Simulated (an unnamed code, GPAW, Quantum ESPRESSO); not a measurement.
# The valence band of ZrO2 as photoemission sees it, part 7 of 9

Wanted: projected DOS of ZrO2, weighted into photoemission and X-ray emission spectra, at several levels of theory.

What experiments report for this system:
- Band energy, valence band maximum below the Fermi level, linear extrapolation of XPS valence band edge: 1.53 eV (XPS valence band; pure t-ZrO2 powder with surface defects; linear extrapolation of XPS edge; defective, non-stoichiometric surface; Fermi level position depends on defects and charge compensation). “Insights Into the Sunlight-Driven Water Oxidation by Ce and Er-Doped ZrO2”, 2018, pmc:6113700.

unnamed code, Quantum ESPRESSO 7.5 and GPAW 26.7.0; DFT, PBE, plane-wave PAW, default files, scalar-relativistic (the session's first sound run).

So far. Step 4 (With PBEsol): At this level the gap is 3.95 eV on the path. Step 6 (The same cell in Quantum ESPRESSO): At this level the gap is 4.03 eV on the k-mesh of the self-consistent run, which can miss the band edges.

## 9. Quantum ESPRESSO: bands

Level of this step: DFT, PBE, plane waves, ultrasoft GBRV pseudopotentials, scalar-relativistic (Quantum ESPRESSO).

The bands are solved at chosen points on the fixed potential.

File bands.in:

```
&control
  calculation = 'bands'
  prefix = 'pes'
  outdir = './tmp'
  pseudo_dir = './pp'
  verbosity = 'high'
/
&system
  ibrav = 0
  nat = 6
  ntyp = 2
  ecutwfc = 40.0
  ecutrho = 200.0
  occupations = 'smearing'
  nbnd = 40
  smearing = 'fd'
  degauss = 0.00147
/
&electrons
  conv_thr = 3.6e-08
  mixing_beta = 0.5
  electron_maxstep = 120
  diago_full_acc = .true.
/
ATOMIC_SPECIES
Zr 91.2240 zr_pbe_v1.uspp.F.UPF
O 15.9990 o_pbe_v1.2.uspp.F.UPF
CELL_PARAMETERS angstrom
 3.596100000 0.000000000 0.000000000
 0.000000000 3.596100000 0.000000000
 0.000000000 0.000000000 5.177000000
ATOMIC_POSITIONS crystal
Zr 0.500000000 0.500000000 0.500000000
Zr 0.000000000 0.000000000 0.000000000
O 0.500000000 0.000000000 0.797000000
O 0.500000000 0.000000000 0.297000000
O 0.000000000 0.500000000 0.703000000
O 0.000000000 0.500000000 0.203000000
K_POINTS crystal
93
 0.00000000 0.00000000 0.00000000 1
 0.00000000 0.05000000 0.00000000 1
 0.00000000 0.10000000 0.00000000 1
 0.00000000 0.15000000 0.00000000 1
 0.00000000 0.20000000 0.00000000 1
 0.00000000 0.25000000 0.00000000 1
 ! [... 85 more points ...]
 0.50000000 0.50000000 0.45000000 1
 0.50000000 0.50000000 0.50000000 1
```

Run with:

```sh
OMP_NUM_THREADS=1 mpirun -n 4 pw.x -nk 4 -in bands.in > bands.out
```

Output:

```text
[banner, memory and clock lines left out]
Program PWSCF v.7.5 starts

          URL

     Atomic positions and unit cell read from directory:
     ./tmp/pes.save/

     Message from routine setup:
     using ibrav=0 with symmetry is DISCOURAGED, use correct ibrav instead

     G-vector sticks info

     bravais-lattice index     =            0
     lattice parameter (alat)  =       6.7956  a.u.
     unit-cell volume          =     451.7917 (a.u.)^3
     number of atoms/cell      =            6
     number of atomic types    =            2
     number of electrons       =        48.00
     number of Kohn-Sham states=           40
     kinetic-energy cutoff     =      40.0000  Ry
     charge density cutoff     =     200.0000  Ry
     Exchange-correlation= SLA  PW   PBE  PBE
                           (   1   4   3   4   0   0   0)

     celldm(1)=   6.795644  celldm(2)=   0.000000  celldm(3)=   0.000000
     celldm(4)=   0.000000  celldm(5)=   0.000000  celldm(6)=   0.000000

     crystal axes: (cart. coord. in units of alat)
               a(1) = (   1.000000   0.000000   0.000000 )
               a(2) = (   0.000000   1.000000   0.000000 )
               a(3) = (   0.000000   0.000000   1.439615 )

     reciprocal axes: (cart. coord. in units 2 pi/alat)
               b(1) = (  1.000000  0.000000  0.000000 )
               b(2) = (  0.000000  1.000000  0.000000 )
               b(3) = (  0.000000  0.000000  0.694630 )

     PseudoPot. # 1 for Zr read from file:
     ./pp/zr_pbe_v1.uspp.F.UPF
     Pseudo is Ultrasoft + core correction, Zval = 12.0
     Generated by new atomic code, or converted to UPF format
     Using radial grid of  887 points,  6 beta functions with:
                l(1) =   0
                l(2) =   0
                l(3) =   1
                l(4) =   1
                l(5) =   2
                l(6) =   2
     Q(r) pseudized with  6 coefficients,  rinner =    1.200   1.200   1.200
                                                       1.200   1.200

     PseudoPot. # 2 for O  read from file:
     ./pp/o_pbe_v1.2.uspp.F.UPF
     Pseudo is Ultrasoft + core correction, Zval =  6.0
     Generated by new atomic code, or converted to UPF format
     Using radial grid of  737 points,  5 beta functions with:
                l(1) =   0
                l(2) =   0
                l(3) =   1
                l(4) =   1
                l(5) =   2
     Q(r) pseudized with  8 coefficients,  rinner =    0.900   0.900   0.900
                                                       0.900   0.900

     atomic species   valence    mass     pseudopotential
     Zr               12.00    91.22400     Zr( 1.00)
     O                 6.00    15.99900     O ( 1.00)

     16 Sym. Ops., with inversion, found ( 8 have fractional translation)

                                    s                        frac. trans.

      isym =  1     identity

 cryst.   s( 1) = (     1          0          0      )
                  (     0          1          0      )
                  (     0          0          1      )

 cart.    s( 1) = (  1.0000000  0.0000000  0.0000000 )
                  (  0.0000000  1.0000000  0.0000000 )
                  (  0.0000000  0.0000000  1.0000000 )

      isym =  2     180 deg rotation - cart. axis [0,0,1]

 cryst.   s( 2) = (    -1          0          0      )
                  (     0         -1          0      )
                  (     0          0          1      )

 cart.    s( 2) = ( -1.0000000  0.0000000  0.0000000 )
                  (  0.0000000 -1.0000000  0.0000000 )
                  (  0.0000000  0.0000000  1.0000000 )

      isym =  3     180 deg rotation - cart. axis [0,1,0]

 cryst.   s( 3) = (    -1          0          0      )    f =(  0.5000000 )
                  (     0          1          0      )       (  0.5000000 )
                  (     0          0         -1      )       (  0.5000000 )

 cart.    s( 3) = ( -1.0000000  0.0000000  0.0000000 )    f =(  0.5000000 )
                  (  0.0000000  1.0000000  0.0000000 )       (  0.5000000 )
                  (  0.0000000  0.0000000 -1.0000000 )       (  0.7198076 )

      isym =  4     180 deg rotation - cart. axis [1,0,0]

 cryst.   s( 4) = (     1          0          0      )    f =(  0.5000000 )
                  (     0         -1          0      )       (  0.5000000 )
                  (     0          0         -1      )       (  0.5000000 )

 cart.    s( 4) = (  1.0000000  0.0000000  0.0000000 )    f =(  0.5000000 )
                  (  0.0000000 -1.0000000  0.0000000 )       (  0.5000000 )
                  (  0.0000000  0.0000000 -1.0000000 )       (  0.7198076 )

      isym =  5     180 deg rotation - cart. axis [1,1,0]

 cryst.   s( 5) = (     0          1          0      )
                  (     1          0          0      )
                  (     0          0         -1      )

 cart.    s( 5) = (  0.0000000  1.0000000  0.0000000 )
                  (  1.0000000  0.0000000  0.0000000 )
                  (  0.0000000  0.0000000 -1.0000000 )

      isym =  6     180 deg rotation - cart. axis [1,-1,0]

 cryst.   s( 6) = (     0         -1          0      )
                  (    -1          0          0      )
                  (     0          0         -1      )

 cart.    s( 6) = (  0.0000000 -1.0000000  0.0000000 )
                  ( -1.0000000  0.0000000  0.0000000 )
                  (  0.0000000  0.0000000 -1.0000000 )

      isym =  7      90 deg rotation - cart. axis [0,0,-1]

 cryst.   s( 7) = (     0         -1          0      )    f =(  0.5000000 )
                  (     1          0          0      )       (  0.5000000 )
                  (     0          0          1      )       (  0.5000000 )

 cart.    s( 7) = (  0.0000000  1.0000000  0.0000000 )    f =(  0.5000000 )
                  ( -1.0000000  0.0000000  0.0000000 )       (  0.5000000 )
                  (  0.0000000  0.0000000  1.0000000 )       (  0.7198076 )

      isym =  8      90 deg rotation - cart. axis [0,0,1]

 cryst.   s( 8) = (     0          1          0      )    f =(  0.5000000 )
                  (    -1          0          0      )       (  0.5000000 )
                  (     0          0          1      )       (  0.5000000 )

 cart.    s( 8) = (  0.0000000 -1.0000000  0.0000000 )    f =(  0.5000000 )
                  (  1.0000000  0.0000000  0.0000000 )       (  0.5000000 )
                  (  0.0000000  0.0000000  1.0000000 )       (  0.7198076 )

      isym =  9     inversion

 cryst.   s( 9) = (    -1          0          0      )    f =(  0.5000000 )
[...]
cart.    s( 9) = ( -1.0000000  0.0000000  0.0000000 )    f =(  0.5000000 )
[...]
k(    5) = (   0.0000000   0.2000000   0.0000000), wk =   0.0215054
        k(    6) = (   0.0000000   0.2500000   0.0000000), wk =   0.0215054
        k(    7) = (   0.0000000   0.3000000   0.0000000), wk =   0.0215054
        k(    8) = (   0.0000000   0.3500000   0.0000000), wk =   0.0215054
        k(    9) = (   0.0000000   0.4000000   0.0000000), wk =   0.0215054
        k(   10) = (   0.0000000   0.4500000   0.0000000), wk =   0.0215054
        k(   11) = (   0.0000000   0.5000000   0.0000000), wk =   0.0215054
        k(   12) = (   0.0500000   0.5000000   0.0000000), wk =   0.0215054
        k(   13) = (   0.1000000   0.5000000   0.0000000), wk =   0.0215054
        k(   14) = (   0.1500000   0.5000000   0.0000000), wk =   0.0215054
        k(   15) = (   0.2000000   0.5000000   0.0000000), wk =   0.0215054
        k(   16) = (   0.2500000   0.5000000   0.0000000), wk =   0.0215054
[...]
cryst. coord.
[...]
k(   86) = (   0.5000000   0.5000000   0.1500000), wk =   0.0215054
        k(   87) = (   0.5000000   0.5000000   0.2000000), wk =   0.0215054
        k(   88) = (   0.5000000   0.5000000   0.2500000), wk =   0.0215054
        k(   89) = (   0.5000000   0.5000000   0.3000000), wk =   0.0215054
        k(   90) = (   0.5000000   0.5000000   0.3500000), wk =   0.0215054
        k(   91) = (   0.5000000   0.5000000   0.4000000), wk =   0.0215054
        k(   92) = (   0.5000000   0.5000000   0.4500000), wk =   0.0215054
        k(   93) = (   0.5000000   0.5000000   0.5000000), wk =   0.0215054

     Dense  grid:    21641 G-vectors     FFT dimensions: (  32,  32,  48)

     Smooth grid:    15455 G-vectors     FFT dimensions: (  30,  30,  40)

     Check: negative core charge=   -0.000004

     The potential is recalculated from file :
     ./tmp/pes.save/charge-density

     negative rho (up, down):  1.342E-01 0.000E+00
     Starting wfcs are   42 randomized atomic wfcs

     Band Structure Calculation
     Davidson diagonalization with overlap

     Computing kpt #:     1  of    24 on this pool

     Computing kpt #:     2  of    24 on this pool

     Computing kpt #:     3  of    24 on this pool

     Computing kpt #:     4  of    24 on this pool

     Computing kpt #:     5  of    24 on this pool

     Computing kpt #:     6  of    24 on this pool

     Computing kpt #:     7  of    24 on this pool

     Computing kpt #:     8  of    24 on this pool

     Computing kpt #:     9  of    24 on this pool

     Computing kpt #:    10  of    24 on this pool

     Computing kpt #:    11  of    24 on this pool

     Computing kpt #:    12  of    24 on this pool

     Computing kpt #:    13  of    24 on this pool

     Computing kpt #:    14  of    24 on this pool

     Computing kpt #:    15  of    24 on this pool

     Computing kpt #:    16  of    24 on this pool

     Computing kpt #:    17  of    24 on this pool

     Computing kpt #:    18  of    24 on this pool

     Computing kpt #:    19  of    24 on this pool

     Computing kpt #:    20  of    24 on this pool

     Computing kpt #:    21  of    24 on this pool

     Computing kpt #:    22  of    24 on this pool

     Computing kpt #:    23  of    24 on this pool

     Computing kpt #:    24  of    24 on this pool

     ethr =  7.50E-11,  avg # of iterations = 30.8

     End of band structure calculation

          k = 0.0000 0.0000 0.0000 (  1907 PWs)   bands (ev):

   -36.0217 -35.9657 -14.5902 -14.0424 -14.0424 -13.9178 -13.8860 -13.8860
    -6.1518  -4.9080  -4.2265  -3.9135   6.4066   6.7381   6.8793   6.8793
     8.9485   8.9485  10.1391  10.1391  10.8724  11.2976  11.2976  11.3000
    15.4360  15.9580  16.5445  16.6890  18.0492  18.3974  19.4294  19.4294
    21.1373  21.1373  21.4709  25.1780  25.2334  26.2558  26.8217  26.8217

          k = 0.0000 0.0500 0.0000 (  1913 PWs)   bands (ev):

   -36.0209 -35.9657 -14.5845 -14.0540 -14.0410 -13.9186 -13.8990 -13.8865
    -6.1270  -4.8968  -4.2318  -3.9247   6.3847   6.7500   6.8959   6.9684
     8.9154   8.9478  10.1150  10.1344  10.8619  11.2457  11.2849  11.3066
    15.4837  15.9787  16.5333  16.6916  18.0604  18.4597  19.3763  19.4344
    21.0791  21.1258  21.4405  25.1000  25.2721  26.2629  26.7955  26.8528

          k = 0.0000 0.1000 0.0000 (  1917 PWs)   bands (ev):

   -36.0187 -35.9655 -14.5678 -14.0866 -14.0369 -13.9366 -13.9223 -13.8881
    -6.0547  -4.8652  -4.2470  -3.9569   6.3648   6.7843   6.9455   7.1860
     8.8233   8.9464  10.0440  10.1148  10.8284  11.1006  11.2579  11.3243
    15.6155  16.0315  16.4981  16.6996  18.0972  18.6327  19.2353  19.4495
    20.9129  21.0910  21.3542  24.8838  25.3642  26.2947  26.7477  26.9530

          k = 0.0000 0.1500 0.0000 (  1905 PWs)   bands (ev):

   -36.0152 -35.9653 -14.5407 -14.1351 -14.0302 -13.9942 -13.9307 -13.8907
[...]
k = 0.0000 0.2000 0.0000 (  1910 PWs)   bands (ev):

[...]
k = 0.0000 0.2500 0.0000 (  1922 PWs)   bands (ev):

[...]
k = 0.0000 0.3000 0.0000 (  1926 PWs)   bands (ev):

[...]
k = 0.0000 0.3500 0.0000 (  1930 PWs)   bands (ev):

[...]
k = 0.0000 0.4000 0.0000 (  1930 PWs)   bands (ev):

[...]
k = 0.0000 0.4500 0.0000 (  1928 PWs)   bands (ev):

[...]
k = 0.0000 0.5000 0.0000 (  1942 PWs)   bands (ev):

[...]
k = 0.0500 0.5000 0.0000 (  1938 PWs)   bands (ev):

[...]
k = 0.1000 0.5000 0.0000 (  1936 PWs)   bands (ev):

[...]
k = 0.1500 0.5000 0.0000 (  1920 PWs)   bands (ev):

[...]
k = 0.2000 0.5000 0.0000 (  1932 PWs)   bands (ev):

[...]
k = 0.2500 0.5000 0.0000 (  1924 PWs)   bands (ev):

[...]
k = 0.4000 0.5000 0.3473 (  1936 PWs)   bands (ev):

[...]
k = 0.4500 0.5000 0.3473 (  1932 PWs)   bands (ev):

[...]
k = 0.5000 0.5000 0.3473 (  1920 PWs)   bands (ev):

[...]
k = 0.4500 0.4500 0.3473 (  1938 PWs)   bands (ev):

[...]
k = 0.4000 0.4000 0.3473 (  1940 PWs)   bands (ev):

[...]
k = 0.3500 0.3500 0.3473 (  1938 PWs)   bands (ev):

[...]
k = 0.3000 0.3000 0.3473 (  1938 PWs)   bands (ev):

[...]
8.9071   8.9071   9.1955   9.1955  10.4742  10.4742  10.8735  10.8735
    16.2032  16.2032  16.8021  16.8021  18.3745  18.3745  18.8525  18.8525
    20.0827  20.0827  22.6667  22.6667  26.3370  26.3370  27.6560  27.6560

          k = 0.2500 0.2500 0.3473 (  1944 PWs)   bands (ev):

   -35.9768 -35.9768 -14.3785 -14.3785 -14.1883 -14.1883 -13.9722 -13.9722
    -4.8238  -4.8238  -4.3944  -4.3944   7.3266   7.3266   7.9386   7.9386
     9.0276   9.0276   9.2648   9.2648  10.0924  10.0924  10.9792  10.9792
    16.1533  16.1533  16.7557  16.7557  18.5150  18.5150  19.0968  19.0968
    20.2448  20.2448  22.3087  22.3087  26.1008  26.1008  27.6155  27.6155

[... further rows ...]
```

Numbers from this step:

```
gap on the path              : 4.020 eV
least direct gap on the path : 4.136 eV
valence top on path          : 0.0073 eV
```

The electronic bands at the labelled points (eV, zero at the valence-band maximum; v1 is the highest filled band, c1 the lowest empty one):

| point | v4 | v3 | v2 | v1 | c1 | c2 | c3 | c4 |
| --- | --- | --- | --- | --- | --- | --- | --- | --- |
| Γ | -0.54 | -0.11 | -0.11 | -0.11 | 4.03 | 4.55 | 5.14 | 5.28 |
| X | -1.44 | -1.44 | -0.11 | -0.11 | 4.45 | 4.45 | 5.39 | 5.39 |
| M | -0.85 | -0.85 | -0.29 | -0.29 | 5.13 | 5.13 | 5.34 | 5.34 |
| Γ | -0.54 | -0.11 | -0.11 | -0.11 | 4.03 | 4.55 | 5.14 | 5.28 |
| Z | -0.49 | -0.49 | -0.02 | -0.02 | 4.59 | 4.59 | 5.17 | 5.17 |
| R | -1.28 | -1.28 | -0.90 | -0.90 | 4.57 | 4.57 | 4.83 | 4.83 |
| A | -1.38 | -1.38 | -0.03 | -0.03 | 5.18 | 5.18 | 5.59 | 5.59 |
| Z | -0.49 | -0.49 | -0.02 | -0.02 | 4.59 | 4.59 | 5.17 | 5.17 |
| jump to X | -1.44 | -1.44 | -0.11 | -0.11 | 4.45 | 4.45 | 5.39 | 5.39 |
| R | -1.28 | -1.28 | -0.90 | -0.90 | 4.57 | 4.57 | 4.83 | 4.83 |
| jump to M | -0.85 | -0.85 | -0.29 | -0.29 | 5.13 | 5.13 | 5.34 | 5.34 |
| A | -1.38 | -1.38 | -0.03 | -0.03 | 5.18 | 5.18 | 5.59 | 5.59 |

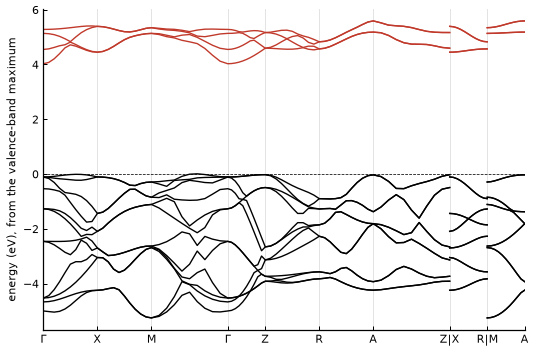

Electronic bands along the path; lines of filled and empty bands in two colours.

The path shows an indirect gap of 4.02 eV (valence top between M and Γ, conduction bottom at Γ). The least direct gap is 4.14 eV.

[end of part 7 of 9]

[Logs are printed without paths, hosts, clocks, repeated set-up lines and the standing remarks that a program may print on its own settings, such as how far it seeks lower states.]

[Hosts, paths, dates, database ids (printed as entryN), source tags and the programs' standing remarks are cut or masked in the printed files.]

[Maps of the electrostatic potential energy from the unnamed code leave out the sawtooth potential of an applied field or a dipole correction, so their vacuum need not be flat; work functions include it.]

[Peak lists hold at most the 14 tallest peaks of each spectrum; further lines can be left out.]
